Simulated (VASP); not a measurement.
# CaAs2Pd2: structure and properties in VASP

Aim: relax CaAs2Pd2 with rev-vdW-DF2, compute its properties on that cell and hold them against experiment. The steps: full relaxation (rev-vdW-DF2), density, ELF and potential (rev-vdW-DF2), band structure (rev-vdW-DF2), density of states (rev-vdW-DF2), vibrations at Γ (rev-vdW-DF2), volume scan with rev-vdW-DF2 and fit for rev-vdW-DF2. The start is a computed cell from the Materials Project.

Main program and level: VASP 6.6.1; rev-vdW-DF2; plane waves and PAW (Ca_sv, As, Pd).

**Measured values to reproduce.**

For CaPd2As2, ThCr2Si2-type, collapsed tetragonal (crushed flux-grown crystals), “Superconducting and Normal State Properties of APd2As2 (A = Ca, Sr, Ba) Single Crystals” (2013, arxiv:1304.7148) gives, by powder XRD, Rietveld: lattice constant a 4.2824 ± 0.0002 Å; lattice constant c 10.088 ± 0.0004 Å.

## 1. The structure

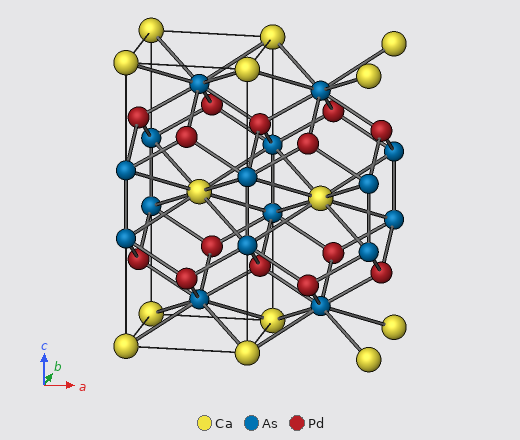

The cell as given, slightly off an axis (calcium yellow, arsenic blue, palladium red). 2×1×1 cells are drawn. This picture shows the conventional cell, with its axes. Some periodic images of atoms are drawn too.

As a file:

```
Ca As Pd
1.0
    -2.15490    2.15490    5.11336
     2.15490   -2.15490    5.11336
     2.15490    2.15490   -5.11336
Ca As Pd
1 2 2
Direct
  0.00000 0.00000 0.00000
  0.37975 0.37975 0.00000
  0.62025 0.62025 0.00000
  0.75000 0.25000 0.50000
  0.25000 0.75000 0.50000
```

## 2. Full relaxation (rev-vdW-DF2)

Properties are meant for the cell that this level of theory prefers, so cell and atoms are relaxed first (ISIF = 3) until forces and stress are small; EDIFFG sets the threshold. rev-vdW-DF2 revises the exchange of vdW-DF2 for solids. LUSE_VDW switches on a nonlocal correlation term for dispersion.

Contents of INCAR:

```
SYSTEM = CaAs2Pd2
PREC = Accurate
ENCUT = 400
EDIFF = 1E-06
NELM = 100
ISMEAR = 1
SIGMA = 0.2
LREAL = .FALSE.
ALGO = Normal
GGA = MK
AGGAC = 0
LUSE_VDW = .TRUE.
PARAM1 = 0.1234
PARAM2 = 0.711357
ZAB_VDW = -1.8867
LASPH = .TRUE.
NBANDS = 26
LORBIT = 11
LWAVE = .FALSE.
LCHARG = .FALSE.
KPAR = 4
IBRION = 2
NSW = 60
ISIF = 3
EDIFFG = -0.01
```

Contents of POSCAR:

```
CaAs2Pd2
1.0
   -2.1548951894      2.1548951894      5.1133625126
    2.1548951894     -2.1548951894      5.1133625126
    2.1548951894      2.1548951894     -5.1133625126
Ca As Pd
1 2 2
Direct
    0.0000000000      0.0000000000      0.0000000000
    0.3797473200      0.3797473200      0.0000000000
    0.6202526800      0.6202526800      0.0000000000
    0.7500000000      0.2500000000      0.5000000000
    0.2500000000      0.7500000000      0.5000000000
```

Contents of KPOINTS:

```
Automatic mesh
0
Gamma
7 7 7
0 0 0
```

PAW data sets: Ca_sv, As and Pd (PBE family, release 64).

Command:

```sh
> mpirun -np 4 vasp_std
```

The program printed:

```text
[banner, memory and clock lines left out]
running    4 mpi-ranks, on    1 nodes
 distrk:  each k-point on    1 cores,    4 groups
 distr:  one band on    1 cores,    1 groups

 POSCAR found type information on POSCAR CaAsPd
 POSCAR found :  3 types and       5 ions
|                                                                             |
|               ----> ADVICE to this user running VASP <----                  |
|                                                                             |
|     You have switched on vdW-DFT.                                           |
|     This routine was written and supplied by Jiri Klimes. We recommend      |
|     that you carefully read and cite the following publications:            |
|       J. Klimes, D.R. Bowler, A. Michelides                                 |
|          J. Phys.: Cond Matt. 22 022201 (2010)                              |
|       J. Klimes, D.R. Bowler, A. Michelides                                 |
|          Phys. Rev. B. 83, 195131 (2011)                                    |
|     and references therein.                                                 |
|                                                                             |

|                                                                             |
|               ----> ADVICE to this user running VASP <----                  |
|                                                                             |
|     You enforced a specific xc type in the INCAR file but a different       |
|     [... a line on the potential file left out ...]
|     I HOPE YOU KNOW WHAT YOU ARE DOING!                                     |
|                                                                             |

 LDA part: xc-table for (Slater+PW92), standard interpolation
 POSCAR, INCAR and KPOINTS ok, starting setup
 FFT: planning ... GRIDC
 FFT: planning ... GRID_SOFT
 FFT: planning ... GRID
 WAVECAR not read
 entering main loop
       N       E                     dE             d eps       ncg     rms          rms(c)
DAV:   1     0.237961345105E+03    0.23796E+03   -0.16537E+04  2080   0.118E+03
DAV:   2    -0.457706058387E+01   -0.24254E+03   -0.23681E+03  2256   0.297E+02
DAV:   3    -0.156957610578E+02   -0.11119E+02   -0.10891E+02  3092   0.587E+01
DAV:   4    -0.160537602261E+02   -0.35800E+00   -0.35714E+00  3196   0.897E+00
DAV:   5    -0.160585868356E+02   -0.48266E-02   -0.48245E-02  2950   0.961E-01    0.111E+01
DAV:   6    -0.157201384919E+02    0.33845E+00   -0.34937E+00  2668   0.134E+01    0.626E+00
DAV:   7    -0.156029017553E+02    0.11724E+00   -0.76918E-01  2642   0.681E+00    0.367E+00
DAV:   8    -0.155775655143E+02    0.25336E-01   -0.74609E-02  2700   0.187E+00    0.359E-01
DAV:   9    -0.155749671517E+02    0.25984E-02   -0.14381E-02  2688   0.815E-01    0.151E-01
DAV:  10    -0.155750993501E+02   -0.13220E-03   -0.15133E-03  2764   0.235E-01    0.761E-02
DAV:  11    -0.155751499239E+02   -0.50574E-04   -0.21826E-04  2740   0.862E-02    0.194E-02
DAV:  12    -0.155751460378E+02    0.38861E-05   -0.43750E-05  2632   0.477E-02    0.667E-03
DAV:  13    -0.155751459583E+02    0.79437E-07   -0.48892E-06  2520   0.164E-02
   1 F= -.15575146E+02 E0= -.15578194E+02  d E =-.155751E+02
 curvature:   0.00 expect dE= 0.000E+00 dE for cont linesearch  0.000E+00
 trial: gam= 0.00000 g(F)=  0.773E-03 g(S)=  0.750E-03 ort = 0.000E+00 (trialstep = 0.100E+01)
 search vector abs. value=  0.152E-02
 bond charge predicted
       N       E                     dE             d eps       ncg     rms          rms(c)
DAV:   1    -0.155841797652E+02   -0.90337E-02   -0.18411E-01  2148   0.345E+00    0.591E-01
DAV:   2    -0.155773747915E+02    0.68050E-02   -0.55787E-02  2374   0.193E+00    0.261E-01
DAV:   3    -0.155760132765E+02    0.13615E-02   -0.50073E-03  2678   0.605E-01    0.105E-01
DAV:   4    -0.155758293272E+02    0.18395E-03   -0.18283E-03  3202   0.210E-01    0.325E-02
DAV:   5    -0.155758190499E+02    0.10277E-04   -0.20162E-04  2668   0.102E-01    0.216E-02
DAV:   6    -0.155758232519E+02   -0.42020E-05   -0.27967E-05  3354   0.359E-02    0.632E-03
DAV:   7    -0.155758234004E+02   -0.14848E-06   -0.97208E-06  3226   0.169E-02
   2 F= -.15575823E+02 E0= -.15578859E+02  d E =-.677442E-03
[...]
3 F= -.15575828E+02 E0= -.15578865E+02  d E =-.682199E-03
[...]
4 F= -.15575967E+02 E0= -.15578951E+02  d E =-.139070E-03
[...]
5 F= -.15575968E+02 E0= -.15578949E+02  d E =-.139639E-03
 curvature:  -0.56 expect dE=-0.578E-04 dE for cont linesearch -0.159E-07
 trial: gam= 0.47566 g(F)=  0.142E-05 g(S)=  0.102E-03 ort =-0.285E-05 (trialstep = 0.987E+00)
 search vector abs. value=  0.166E-03
 bond charge predicted
       N       E                     dE             d eps       ncg     rms          rms(c)
DAV:   1    -0.155762776993E+02   -0.30931E-03   -0.13192E-02  2084   0.794E-01    0.896E-02
DAV:   2    -0.155761022741E+02    0.17543E-03   -0.44290E-04  2596   0.158E-01    0.449E-02
DAV:   3    -0.155760524785E+02    0.49796E-04   -0.10165E-04  2700   0.690E-02    0.194E-02
DAV:   4    -0.155760440627E+02    0.84159E-05   -0.33164E-05  2934   0.411E-02    0.762E-03
DAV:   5    -0.155760433028E+02    0.75986E-06   -0.26001E-06  2224   0.109E-02
   6 F= -.15576043E+02 E0= -.15578988E+02  d E =-.755066E-04
 trial-energy change:   -0.000076  1 .order   -0.000078   -0.000101   -0.000056
 step:   2.2151(harm=  2.2151)  dis= 0.00206  next Energy=   -15.576081 (dE=-0.113E-03)
 reached required accuracy - stopping structural energy minimisation
```

The job ended after 9 min (4 MPI ranks of AMD EPYC 7R43, shared host; peak memory 2.3 GiB; 36 min of CPU time).

The logs omit lines about the potential files and the build; timing stands in the text.

From OUTCAR (step 2):

```text
ion  position               nearest neighbor table
   1  0.000  0.000  0.000-
   2  0.380  0.380  0.000-   3 2.46   5 2.53   4 2.53   4 2.53   5 2.53
   3  0.620  0.620  0.000-   2 2.46   4 2.53   5 2.53   4 2.53   5 2.53
   4  0.750  0.250  0.500-   2 2.53   3 2.53   2 2.53   3 2.53   5 3.05   5 3.05   5 3.05   5 3.05

  LATTYP: Found a body centered tetragonal cell.
 ALAT       =     4.3097903788
 C/A-ratio  =     2.3729054377

 Subroutine GETGRP returns: Found 16 space group operations
 (whereof 16 operations were pure point group operations)

The static configuration has the point symmetry D_4h.

 Found     40 irreducible k-points:

   k-points           NKPTS =     40   k-points in BZ     NKDIM =     40   number of bands    NBANDS=     26

   dimension x,y,z NGX =    40 NGY =   40 NGZ =   40
   dimension x,y,z NGXF=    80 NGYF=   80 NGZF=   80

   ENCUT  =  400.0 eV  29.40 Ry    5.42 a.u.   9.71  9.71  9.71*2*pi/ulx,y,z

   NELECT =      40.0000    total number of electrons

 k-points in reciprocal lattice and weights: Automatic mesh
   0.00000000  0.00000000  0.00000000       0.003
   0.14285714  0.00000000 -0.00000000       0.023
   0.28571429  0.00000000  0.00000000       0.023
   0.42857143 -0.00000000  0.00000000       0.023
   0.14285714  0.14285714 -0.00000000       0.023
   0.28571429  0.14285714  0.00000000       0.047
   0.42857143  0.14285714  0.00000000       0.047
  -0.42857143  0.14285714  0.00000000       0.047
  -0.28571429  0.14285714  0.00000000       0.047
[...]
-0.42857143  0.42857143  0.42857143       0.012
  -0.42857143 -0.42857143  0.42857143       0.006

 average (electrostatic) potential at core
       1 -43.1858       2 -48.3629       3 -48.3629       4 -73.9460       5 -73.9460

 E-fermi :   6.7911

 k-point     1 :       0.0000    0.0000    0.0000
  band No.  band energies     occupation
    ...
     15       4.2328      2.00000
     16       4.6039      2.00000
     17       5.4759      2.00000
     18       5.4759      2.00000
     19       5.4929      2.00000
     20       7.2749     -0.00330
     21       7.2749     -0.00330
     22       7.6090     -0.00000
     23       8.3492     -0.00000
     24      10.1163     -0.00000
    ...

 k-point     2 :       0.1429    0.0000   -0.0000
  band No.  band energies     occupation
    ...
     16       4.4716      2.00000
     17       4.8709      2.00000
     18       5.0044      2.00000
     19       6.1055      2.00001
     20       6.6095      2.02548
     21       7.2173     -0.01023
     22       8.2143     -0.00000
     23       9.0266     -0.00000
     24      10.3260     -0.00000
     25      10.4281     -0.00000
    ...

 k-point     3 :       0.2857    0.0000    0.0000
  band No.  band energies     occupation
    ...
     16       4.1854      2.00000
     17       4.3306      2.00000
     18       4.6911      2.00000
     19       6.3607      2.00949
     20       6.4348      2.03030
     21       7.4947     -0.00001
     22       8.8024     -0.00000
     23       9.6098     -0.00000
     24       9.7833     -0.00000
     25      10.7954      0.00000
    ...

Total vdW correction in eV:      6.9332752

  Total        0.0295138      0.0295138     -0.0430783      0.0000000     -0.0000000      0.0000000
  in kB        0.4960652      0.4960652     -0.7240560      0.0000000     -0.0000000      0.0000000
  external PRESSURE =       0.0893581 kB  Pullay stress =       0.0000000 kB

  energy-cutoff  :      400.00
  volume of cell :       95.32
      direct lattice vectors                 reciprocal lattice vectors
    -2.158613817  2.158613817  5.114308424     0.000000000  0.231630130  0.097764929
     2.158613817 -2.158613817  5.114308424     0.231630130  0.000000000  0.097764929
     2.158613817  2.158613817 -5.114308424     0.231630130  0.231630130  0.000000000

 POSITION                                       TOTAL-FORCE (eV/Angst)
 -----------------------------------------------------------------------------------
      2.15861      2.15861      5.11431         0.000000      0.000000     -0.000000
      0.00000      0.00000      3.87711        -0.000000     -0.000000      0.005496
      0.00000      0.00000      6.35150        -0.000000     -0.000000     -0.005496
      0.00000      2.15861      2.55715         0.000000      0.000000      0.000000
      2.15861      0.00000      2.55715         0.000000      0.000000     -0.000000
 -----------------------------------------------------------------------------------
    total drift:                               -0.000000     -0.000000      0.000000

  FREE ENERGIE OF THE ION-ELECTRON SYSTEM (eV)
  ---------------------------------------------------
  free  energy   TOTEN  =       -15.5760433028 eV

  energy  without entropy=      -15.5848762090  energy(sigma->0) =      -15.57898760

Total vdW correction in eV:      6.9332764

 reached required accuracy - stopping structural energy minimisation

 total charge
# of ion       s       p       d       tot
------------------------------------------
    1        2.025   5.836   0.256   8.116
    2        1.224   1.464   0.079   2.767
    3        1.224   1.464   0.079   2.767
    4        0.443   0.491   8.640   9.574
    5        0.443   0.491   8.640   9.574
--------------------------------------------------
tot          5.360   9.744  17.695  32.799

[... 3 further parts left out ...]
```

The PAW data sets were made with PBE, which is usual practice but a small mismatch for other functionals. The run keeps the 16 symmetry operations of its start, so it cannot find a distortion of lower symmetry.

The steps of the relaxation:

```csv
step,energy less that of the first step (eV),largest force (eV/Å),pressure (GPa),volume (Å³)
1,0.0000,0.0895,0.27,94.98
2,-0.0007,0.0306,-0.15,95.42
3,-0.0007,0.0361,-0.09,95.37
4,-0.0008,0.0024,0.04,95.28
5,-0.0008,0.0038,0.05,95.28
6,-0.0009,0.0055,0.01,95.32
```

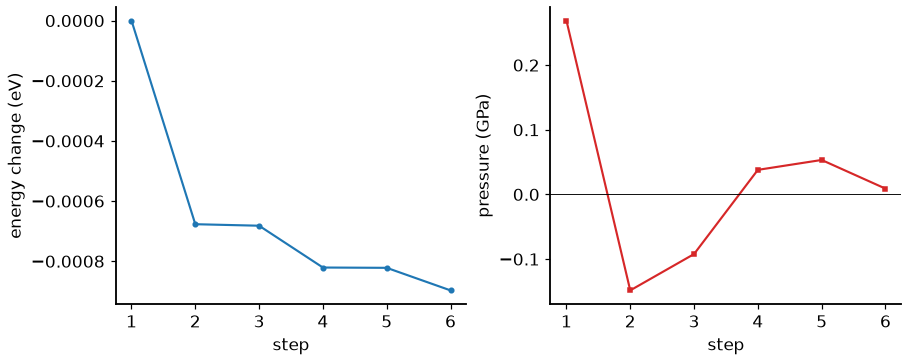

Energy and pressure along the relaxation.

```csv
"conventional cell, symmetrised",before,after,change
a (Å),4.310,4.317,+0.2 %
b (Å),4.310,4.317,+0.2 %
c (Å),10.227,10.229,+0.0 %
volume (Å³/atom),19.00,19.06,+0.4 %
```

Final coordinates:

```cif
data_structure
_symmetry_space_group_name_H-M 'P 1'
_symmetry_Int_Tables_number 1
_cell_length_a 5.9561
_cell_length_b 5.9561
_cell_length_c 5.9561
_cell_angle_alpha 137.502
_cell_angle_beta 137.502
_cell_angle_gamma 61.666
_cell_volume 95.32
loop_
_atom_site_label
_atom_site_type_symbol
_atom_site_fract_x
_atom_site_fract_y
_atom_site_fract_z
_atom_site_occupancy
Ca1 Ca 0.00000 0.00000 0.00000 1
As2 As 0.37905 0.37905 0.00000 1
As3 As 0.62095 0.62095 0.00000 1
Pd4 Pd 0.75000 0.25000 0.50000 1
Pd5 Pd 0.25000 0.75000 0.50000 1
```

This step gave:

- electrons: 40
- bands: 26
- irreducible k-points: 40
- symmetry operations: 16
- free energy (TOTEN): -15.58 eV
- energy at zero smearing: -15.58 eV
- Fermi energy: 6.791 eV
- pressure: 0.008936 GPa
- metallic: yes
- SCF cycles over all ionic steps: 39

It ends with a largest force of 0.005 eV/Å and a pressure of 0.01 GPa.

(Continued in part 2 of 6.)

[Lines on the potential files, build, host, timing and source positions are cut from VASP's logs without a mark.]

[Logs are printed without paths, hosts, clocks, repeated set-up lines and the standing remarks that a program may print on its own settings, such as how far it seeks lower states.]

[Hosts, paths, dates, database ids (printed as entryN), source tags and the programs' standing remarks are cut or masked in the printed files.]

[A measured line is paired with the nearest computed mode of its activity, which favours agreement.]

[In band tables of VASP the shares of atoms and orbitals are scaled to a sum of 1 inside the atoms' spheres.]
